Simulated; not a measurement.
**BSi (doublet): wave-function methods side by side at distance Si1–B2 = 2.117 Å, cc-pVTZ**

Aim: climb from Hartree-Fock through coupled cluster and multireference methods for BSi (doublet) at one geometry and basis, and see what each rung misses.

Computed with an electronic-structure code, Gaussian basis. Level: cc-pVTZ, core rule «outside noble gas», up to 6 orbitals frozen.

To be run: UHF; CCSD(T) on ROHF; CCSD(T) on UHF; BCCD(T) on ROHF; CISD; CCSDT(Q) on ROHF; CCSDT(Q) on UHF; CASSCF and MRCISD+Q, 3 electrons in 3 orbitals; CASSCF and NEVPT2, 3 electrons in 3 orbitals; CASSCF and MRCISD+Q, 7 electrons in 8 orbitals; CASSCF and NEVPT2, 7 electrons in 8 orbitals.

13 further runs of the same task are left out: 3 for a known fault of the program, 9 that didn't finish, 1 set aside as unsound or not needed.

## Step 1: The system

The geometry derives from a PBE0/def2-TZVP stationary point (not a proven minimum). One bond is set to the value named and the two fragments are kept rigid.

2 atoms, charge 0, spin multiplicity 2.

Atoms are counted from 1 here; the program's logs count them from 0.

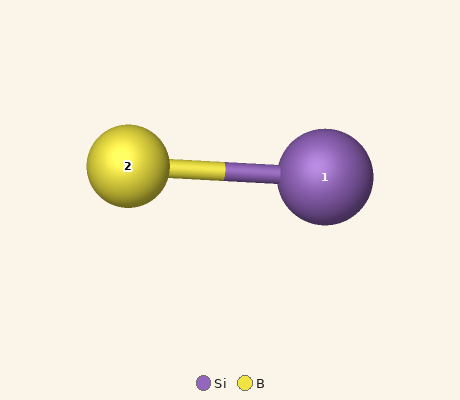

The geometry (silicon purple, boron yellow); atoms are numbered from 1 in the order of the file.

In the tables R marks a restricted open-shell determinant and U an unrestricted one; 'pair' is the active space of 3 electrons in 3 orbitals; 'valence' is the active space of 7 electrons in 8 orbitals; energies count from the table's Hartree-Fock row.

## Step 2: UHF

The input, in.yaml:

```yaml
crystal:
  periodic: [false, false, false]
  atoms:
    - {symbol: Si, position_ang: [0.000000, 0.000000, 0.000000]}
    - {symbol: B, position_ang: [0.000000, 0.000000, 2.117000]}
basis:
  gaussian: {orbitals: cc-pVTZ}
magnetization: {spin_polarized: true, initial_magnetization: 1}
hamiltonian: {xc: hf}
output: {orbitals: {seedname: orbitals}}
```

On the command line:

```
$ dft run in.yaml --threads 1 --pin off --events-out ev --progress --plain --max-ram 2393MiB
```

The program printed:

```text
Functional definition: HF
  name "HF"
  cite "Fock, Z. Phys. 61, 126 (1930) doi:10.1007/BF01340294"
  parent pbe
  exchange = exact_x
  correlation = 0
608 factors; their error is unknown
mean field evaluation 1: about -8526.6615 eV, gradient 5.2e0 eV
mean field evaluation 2: about -8526.9256 eV, gradient 3.5e0 eV
mean field evaluation 4: about -8527.0726 eV, gradient 5.5e-1 eV
mean field evaluation 8: about -8527.0871 eV, gradient 1.8e-1 eV
mean field evaluation 16: about -8528.4020 eV, gradient 1.2e-1 eV
mean field evaluation 32: about -8529.1818 eV, gradient 3.6e0 eV
mean field evaluation 64: about -8529.4110 eV, gradient 9.5e-1 eV
mean field evaluation 96: about -8529.4391 eV, gradient 3.6e-1 eV
mean field evaluation 128: about -8529.3309 eV, gradient 8.5e-1 eV
mean field evaluation 160: about -8528.4141 eV, gradient 2.7e-2 eV
mean field evaluation 192: about -8528.0092 eV, gradient 2.5e0 eV
mean field evaluation 224: about -8529.0792 eV, gradient 2.3e-1 eV
mean field evaluation 256: about -8529.4523 eV, gradient 5.1e-1 eV
mean field evaluation 288: about -8529.4676 eV, gradient 7.7e-3 eV
mean field evaluation 320: about -8528.2445 eV, gradient 6.9e-1 eV
mean field evaluation 352: about -8527.0725 eV, gradient 5.5e-1 eV
mean field evaluation 384: about -8527.3014 eV, gradient 8.8e-4 eV
mean field -8529.48033434 eV, -313.4526207975 hartree, gradient 1.6e-6 eV, S^2 1.949225; 6 other end points of the search recorded, 0 dependent functions left out
reference -8529.48033434 eV, -313.4526207975 hartree; 10, 9 occupied and 54, 55 virtual orbitals, 608 factors
Total energy: -8529.48033434 eV, -313.4526207975 hartree
```

Run time: 3.1 s. Hardware: 1 thread of AMD EPYC 7B13, shared host.

From the report: ⟨S²⟩ of the determinant 1.949 (pure doublet: 0.75). The determinant is far from a pure spin state, so its energy mixes those of several spin states (harmless only where they are near-degenerate, as at dissociation).

## Step 3: CCSD(T) on ROHF

The input, in.yaml:

```yaml
crystal:
  periodic: [false, false, false]
  atoms:
    - {symbol: Si, position_ang: [0.000000, 0.000000, 0.000000]}
    - {symbol: B, position_ang: [0.000000, 0.000000, 2.117000]}
basis:
  gaussian: {orbitals: cc-pVTZ}
magnetization: {spin_polarized: false, initial_magnetization: 1}
correlation: {method: ccsd_t, electrons: outside_noble_gas}
```

The command is unchanged.

The program printed, cut to the lines that bear on the results:

```text
Functional definition: HF
  name "HF"
  cite "Fock, Z. Phys. 61, 126 (1930) doi:10.1007/BF01340294"
  parent pbe
[...]
390 factors; integrals over basis functions are off by at most 1.3e-3 eV
[...]
mean field -8528.31079801 eV, -313.4096411302 hartree, gradient 1.4e-6 eV, S^2 0.750000; 17 other end points of the search recorded, 0 dependent functions left out
[...]
determinant -8528.31079801 eV, -313.4096411302 hartree, with singles and doubles -8533.26429491 eV, -313.5916787838 hartree
determinant -8528.19960576 eV, -313.4055548905 hartree, with singles and doubles -8533.41266903 eV, -313.5971314321 hartree
determinant -8527.21679997 eV, -313.3694374437 hartree, with singles and doubles -8533.10403596 eV, -313.5857893757 hartree
determinant -8525.03860280 eV, -313.2893901742 hartree, with singles and doubles -8530.34176899 eV, -313.4842779370 hartree
determinant -8522.50585686 eV, -313.1963134777 hartree, with singles and doubles -8529.22770801 eV, -313.4433369513 hartree
determinant -8528.31079801 eV, -313.4096411302 hartree, with singles and doubles -8533.16597796 eV, -313.5880657024 hartree
determinant -8528.19960576 eV, -313.4055548905 hartree, with singles and doubles -8533.31598724 eV, -313.5935784417 hartree
determinant -8527.21679997 eV, -313.3694374437 hartree, with singles and doubles -8532.98443300 eV, -313.5813940482 hartree
unrestricted determinant -8529.48061815 eV, -313.4526312275 hartree, S^2 1.9492
6 core orbitals not correlated: weight in the atoms' cores, before any rotation towards them, 1.000 or more for the frozen orbitals, at most 0.000 for the correlated occupied ones
reference -8528.19960576 eV, -313.4055548905 hartree; 4, 3 occupied and 54, 55 virtual orbitals, 390 factors
second order -4.12296557 eV of doubles, -0.07301902 eV of singles
cycle   1  -5.11638085 eV  change    6.3e-7 eV  update   3.3e-6
perturbative correction -0.35150909 eV, -0.0129177208 hartree
Total energy: -8533.66749570 eV, -313.6064961394 hartree
```

It took 11 s on 1 thread of AMD EPYC 7B13, shared host.

From the report: correlation -5.4679 eV; T1 0.047; largest double amplitude 0.16.

## Step 4: CCSD(T) on UHF

in.yaml, as its differences from that of step 3:

```diff
@@ -7,3 +7,3 @@
   gaussian: {orbitals: cc-pVTZ}
-magnetization: {spin_polarized: false, initial_magnetization: 1}
+magnetization: {spin_polarized: true, initial_magnetization: 1}
 correlation: {method: ccsd_t, electrons: outside_noble_gas}
```

Launched as before.

The program printed, cut to the lines that bear on the results:

```text
Functional definition: HF
  name "HF"
  cite "Fock, Z. Phys. 61, 126 (1930) doi:10.1007/BF01340294"
  parent pbe
[...]
390 factors; integrals over basis functions are off by at most 1.3e-3 eV
[...]
mean field -8529.48061815 eV, -313.4526312275 hartree, gradient 8.6e-6 eV, S^2 1.949226; 28 other end points of the search recorded, 0 dependent functions left out
determinant -8529.48061815 eV, -313.4526312275 hartree, with singles and doubles -8533.76824695 eV, -313.6101986795 hartree
determinant -8529.46936134 eV, -313.4522175471 hartree, with singles and doubles -8533.86296389 eV, -313.6136794627 hartree
determinant -8529.46771241 eV, -313.4521569503 hartree, with singles and doubles -8533.84923303 eV, -313.6131748632 hartree
determinant -8529.34574701 eV, -313.4476748043 hartree, with singles and doubles -8533.81550816 eV, -313.6119354971 hartree
[...]
determinant -8529.34574701 eV, -313.4476748043 hartree, with singles and doubles -8533.76531127 eV, -313.6100907955 hartree
determinant -8528.45685818 eV, -313.4150087425 hartree, with singles and doubles -8533.27413778 eV, -313.5920405026 hartree
determinant -8528.33427576 eV, -313.4105039215 hartree, with singles and doubles -8533.32274008 eV, -313.5938266042 hartree
6 core orbitals not correlated: weight in the atoms' cores, before any rotation towards them, 1.000 or more for the frozen orbitals, at most 0.000 for the correlated occupied ones
reference -8529.46936134 eV, -313.4522175471 hartree; 4, 3 occupied and 54, 55 virtual orbitals, 390 factors
second order -3.36756539 eV of doubles, -0.00000000 eV of singles
cycle   1  -4.33024528 eV  change   -1.3e-7 eV  update   2.4e-6
perturbative correction -0.30158852 eV, -0.0110831735 hartree
WARN: the results are in doubt because among natural orbitals full CI differs from the method by +0.417 eV
Total energy: -8534.10119513 eV, -313.6224342995 hartree
In doubt: among natural orbitals full CI differs from the method by +0.417 eV
```

It took 22 s on 1 thread of AMD EPYC 7B13, shared host.

From the report: ⟨S²⟩ of the determinant 1.839 (pure doublet: 0.75); correlation -4.6318 eV; T1 0.040; largest double amplitude 0.09. The determinant is far from a pure spin state, so its energy mixes those of several spin states (harmless only where they are near-degenerate, as at dissociation). The program marks this result as in doubt; its last lines say why.

## Step 5: BCCD(T) on ROHF

The input, in.yaml:

```yaml
crystal:
  periodic: [false, false, false]
  atoms:
    - {symbol: Si, position_ang: [0.000000, 0.000000, 0.000000]}
    - {symbol: B, position_ang: [0.000000, 0.000000, 2.117000]}
basis:
  gaussian: {orbitals: cc-pVTZ}
magnetization: {spin_polarized: false, initial_magnetization: 1}
correlation: {method: bccd_t, electrons: outside_noble_gas}
```

Launched as before.

The program printed, cut to the lines that bear on the results:

```text
Functional definition: HF
  name "HF"
  cite "Fock, Z. Phys. 61, 126 (1930) doi:10.1007/BF01340294"
  parent pbe
[...]
390 factors; integrals over basis functions are off by at most 1.3e-3 eV
[...]
mean field -8528.31079801 eV, -313.4096411302 hartree, gradient 1.4e-6 eV, S^2 0.750000; 17 other end points of the search recorded, 0 dependent functions left out
[...]
determinant -8528.31079801 eV, -313.4096411302 hartree, with singles and doubles -8533.26429491 eV, -313.5916787838 hartree
determinant -8528.19960576 eV, -313.4055548905 hartree, with singles and doubles -8533.41266903 eV, -313.5971314321 hartree
determinant -8527.21679997 eV, -313.3694374437 hartree, with singles and doubles -8533.10403596 eV, -313.5857893757 hartree
determinant -8525.03860280 eV, -313.2893901742 hartree, with singles and doubles -8530.34176899 eV, -313.4842779370 hartree
[...]
determinant -8528.31079801 eV, -313.4096411302 hartree, with singles and doubles -8533.16597796 eV, -313.5880657024 hartree
determinant -8528.19960576 eV, -313.4055548905 hartree, with singles and doubles -8533.31598724 eV, -313.5935784417 hartree
determinant -8527.21679997 eV, -313.3694374437 hartree, with singles and doubles -8532.98443300 eV, -313.5813940482 hartree
unrestricted determinant -8529.48061815 eV, -313.4526312275 hartree, S^2 1.9492
6 core orbitals not correlated: weight in the atoms' cores, before any rotation towards them, 1.000 or more for the frozen orbitals, at most 0.000 for the correlated occupied ones
reference -8528.19960576 eV, -313.4055548905 hartree; 4, 3 occupied and 54, 55 virtual orbitals, 390 factors
second order -4.12296557 eV of doubles, -0.07301902 eV of singles
cycle   1  -5.10793451 eV  change    8.4e-3 eV  update   2.4e-2
[...]
cycle  14  -5.10614583 eV  change   -2.9e-6 eV  update   8.0e-6
perturbative correction -0.35689309 eV, -0.0131155792 hartree
Total energy: -8533.66264468 eV, -313.6063178677 hartree
```

Run time: 12 s. Hardware: 1 thread of AMD EPYC 7B13, shared host.

From the report: correlation -5.4630 eV; largest double amplitude 0.16.

## Step 6: CISD

in.yaml, as its differences from that of step 5:

```diff
@@ -8,2 +8,2 @@
 magnetization: {spin_polarized: false, initial_magnetization: 1}
-correlation: {method: bccd_t, electrons: outside_noble_gas}
+correlation: {active_space: {ras: {orbitals: [3, 1, 54], electrons: 7, max_holes: 2, max_particles: 2}, fixed_orbitals: true}}
```

Same command.

The program printed, cut to the lines that bear on the results:

```text
Functional definition: HF
  name "HF"
  cite "Fock, Z. Phys. 61, 126 (1930) doi:10.1007/BF01340294"
  parent pbe
[...]
390 factors; integrals over basis functions are off by at most 1.3e-3 eV
[...]
mean field -8528.31079801 eV, -313.4096411302 hartree, gradient 1.4e-6 eV, S^2 0.750000; 16 other end points of the search recorded, 0 dependent functions left out
reference -8528.31079801 eV, -313.4096411302 hartree; 10, 9 occupied and 54, 55 virtual orbitals, 390 factors
state -8532.78607270 eV, -313.5741044417 hartree
Total energy: -8532.78607270 eV, -313.5741044417 hartree
```

Wall time 3.1 s (1 thread of AMD EPYC 7B13, shared host).

From the report: 19,586 determinants.

## Step 7: CCSDT(Q) on ROHF

in.yaml, as its differences from that of step 6:

```diff
@@ -8,2 +8,2 @@
 magnetization: {spin_polarized: false, initial_magnetization: 1}
-correlation: {active_space: {ras: {orbitals: [3, 1, 54], electrons: 7, max_holes: 2, max_particles: 2}, fixed_orbitals: true}}
+correlation: {method: ccsdt_q, electrons: outside_noble_gas}
```

The command is unchanged.

The program printed, cut to the lines that bear on the results:

```text
Functional definition: HF
  name "HF"
  cite "Fock, Z. Phys. 61, 126 (1930) doi:10.1007/BF01340294"
  parent pbe
[...]
735 factors; integrals over basis functions are off by at most 2.2e-7 eV
[...]
mean field -8528.31079913 eV, -313.4096411713 hartree, gradient 1.4e-6 eV, S^2 0.750000; 17 other end points of the search recorded, 0 dependent functions left out
[...]
determinant -8528.31079913 eV, -313.4096411713 hartree, with singles and doubles -8533.26431184 eV, -313.5916794060 hartree
determinant -8528.19960356 eV, -313.4055548096 hartree, with singles and doubles -8533.41268562 eV, -313.5971320416 hartree
determinant -8527.21680479 eV, -313.3694376210 hartree, with singles and doubles -8533.10405494 eV, -313.5857900734 hartree
determinant -8525.03861448 eV, -313.2893906035 hartree, with singles and doubles -8530.34179210 eV, -313.4842787864 hartree
[...]
determinant -8528.31079913 eV, -313.4096411713 hartree, with singles and doubles -8533.16598459 eV, -313.5880659462 hartree
determinant -8528.19960356 eV, -313.4055548096 hartree, with singles and doubles -8533.31599033 eV, -313.5935785554 hartree
determinant -8527.21680479 eV, -313.3694376210 hartree, with singles and doubles -8532.98443902 eV, -313.5813942695 hartree
unrestricted determinant -8529.48062284 eV, -313.4526313996 hartree, S^2 1.9492
6 core orbitals not correlated: weight in the atoms' cores, before any rotation towards them, 1.000 or more for the frozen orbitals, at most 0.000 for the correlated occupied ones
reference -8528.19960356 eV, -313.4055548096 hartree; 4, 3 occupied and 54, 55 virtual orbitals, 735 factors
second order -4.12299110 eV of doubles, -0.07301916 eV of singles
cycle   1  -4.69092507 eV  change   -4.9e-1 eV  update   1.2e-1
[...]
cycle  32  -5.57079599 eV  change    5.2e-7 eV  update   2.4e-7
perturbative correction -0.08464344 eV, -0.0031105891 hartree
Total energy: -8533.85504299 eV, -313.6133883752 hartree
```

Wall time 61 s (1 thread of AMD EPYC 7B13, shared host); peak memory 0.56 GiB.

From the report: correlation -5.6554 eV; T1 0.048; largest double amplitude 0.50.

## Step 8: CCSDT(Q) on UHF

in.yaml, as its differences from that of step 7:

```diff
@@ -7,3 +7,3 @@
   gaussian: {orbitals: cc-pVTZ}
-magnetization: {spin_polarized: false, initial_magnetization: 1}
+magnetization: {spin_polarized: true, initial_magnetization: 1}
 correlation: {method: ccsdt_q, electrons: outside_noble_gas}
```

Same command.

The program printed, cut to the lines that bear on the results:

```text
Functional definition: HF
  name "HF"
  cite "Fock, Z. Phys. 61, 126 (1930) doi:10.1007/BF01340294"
  parent pbe
[...]
735 factors; integrals over basis functions are off by at most 2.2e-7 eV
[...]
mean field -8529.48062284 eV, -313.4526313996 hartree, gradient 1.7e-6 eV, S^2 1.949226; 28 other end points of the search recorded, 0 dependent functions left out
determinant -8529.48062284 eV, -313.4526313996 hartree, with singles and doubles -8533.76822742 eV, -313.6101979617 hartree
determinant -8529.46936698 eV, -313.4522177547 hartree, with singles and doubles -8533.86294570 eV, -313.6136787944 hartree
determinant -8529.46771798 eV, -313.4521571548 hartree, with singles and doubles -8533.84924809 eV, -313.6131754165 hartree
determinant -8529.34575063 eV, -313.4476749376 hartree, with singles and doubles -8533.81576171 eV, -313.6119448148 hartree
[...]
determinant -8528.45685943 eV, -313.4150087883 hartree, with singles and doubles -8533.27413569 eV, -313.5920404257 hartree
determinant -8528.33427395 eV, -313.4105038550 hartree, with singles and doubles -8533.32274625 eV, -313.5938268309 hartree
6 core orbitals not correlated: weight in the atoms' cores, before any rotation towards them, 1.000 or more for the frozen orbitals, at most 0.000 for the correlated occupied ones
reference -8529.46936698 eV, -313.4522177547 hartree; 4, 3 occupied and 54, 55 virtual orbitals, 735 factors
second order -3.36757285 eV of doubles, -0.00000000 eV of singles
cycle   1  -3.91825731 eV  change   -5.5e-1 eV  update   1.0e-1
[...]
cycle   7  -4.91122255 eV  change   -1.0e-7 eV  update   5.9e-8
perturbative correction -0.18345255 eV, -0.0067417568 hartree
WARN: the results are in doubt because among natural orbitals full CI differs from the method by +0.861 eV
Total energy: -8534.56404208 eV, -313.6394436113 hartree
In doubt: among natural orbitals full CI differs from the method by +0.861 eV
```

Wall time 1.7 min (1 thread of AMD EPYC 7B13, shared host); peak memory 0.55 GiB.

From the report: ⟨S²⟩ of the determinant 1.839 (pure doublet: 0.75); correlation -5.0947 eV; T1 0.049; largest double amplitude 0.48. The determinant is far from a pure spin state, so its energy mixes those of several spin states (harmless only where they are near-degenerate, as at dissociation). The program marks this result as in doubt; its last lines say why.

## Step 9: CASSCF and MRCISD+Q, 3 electrons in 3 orbitals

The input, in.yaml:

```yaml
crystal:
  periodic: [false, false, false]
  atoms:
    - {symbol: Si, position_ang: [0.000000, 0.000000, 0.000000]}
    - {symbol: B, position_ang: [0.000000, 0.000000, 2.117000]}
basis:
  gaussian: {orbitals: cc-pVTZ}
magnetization: {spin_polarized: false, initial_magnetization: 1}
correlation: {method: fic_mrcisd_q, electrons: outside_noble_gas, active_space: {window: {electrons: 3, orbitals: 3}}}
```

Same command.

The program printed, cut to the lines that bear on the results:

```text
Functional definition: HF
  name "HF"
  cite "Fock, Z. Phys. 61, 126 (1930) doi:10.1007/BF01340294"
  parent pbe
[...]
390 factors; integrals over basis functions are off by at most 1.3e-3 eV
[...]
mean field -8528.31079801 eV, -313.4096411302 hartree, gradient 1.4e-6 eV, S^2 0.750000; 16 other end points of the search recorded, 0 dependent functions left out
reference -8528.31079801 eV, -313.4096411302 hartree; 10, 9 occupied and 54, 55 virtual orbitals, 390 factors
state -8528.93488241 eV, -313.4325758088 hartree
contracted CI cycle   1: correlation 0.00000000 eV, 0.0000000000 hartree, residual 1.37e1 eV
contracted CI cycle   2: correlation -3.73803057 eV, -0.1373700895 hartree, residual 2.81e0 eV
contracted CI cycle   3: correlation -3.93572605 eV, -0.1446352645 hartree, residual 1.12e0 eV
contracted CI cycle   4: correlation -3.96813144 eV, -0.1458261407 hartree, residual 5.00e-1 eV
[...]
contracted CI cycle   9: correlation -4.28862753 eV, -0.1576041547 hartree, residual 2.22e-2 eV
contracted CI cycle  10: correlation -4.28863993 eV, -0.1576046104 hartree, residual 8.37e-3 eV
contracted CI cycle  11: correlation -4.28864166 eV, -0.1576046742 hartree, residual 3.07e-3 eV
contracted CI cycle  12: correlation -4.28864189 eV, -0.1576046825 hartree, residual 1.21e-3 eV
contracted CI cycle  13: correlation -4.28864193 eV, -0.1576046839 hartree, residual 5.83e-4 eV
state -8528.67414779 eV, -313.4229939884 hartree; corrected -8533.59941886 eV, -313.6039943617 hartree
state -8528.81767885 eV, -313.4282686573 hartree; corrected -8533.77025981 eV, -313.6102726510 hartree
the orbitals are reached from a further start. From the first start the search ends at -8528.93467136 eV, -313.4325680529 hartree
WARN: the results are in doubt because another end's mean lies 0.117 eV lower, and its corrected mean 0.353 eV higher
Total energy: -8533.77025981 eV, -313.6102726510 hartree
In doubt: another end's mean lies 0.117 eV lower, and its corrected mean 0.353 eV higher
```

Wall time 6.5 s (1 thread of AMD EPYC 7B13, shared host).

From the report: 3 determinants; active occupations 1.00, 1.00, 1.00. The program marks this result as in doubt; its last lines say why.

[end of part 1 of 2]
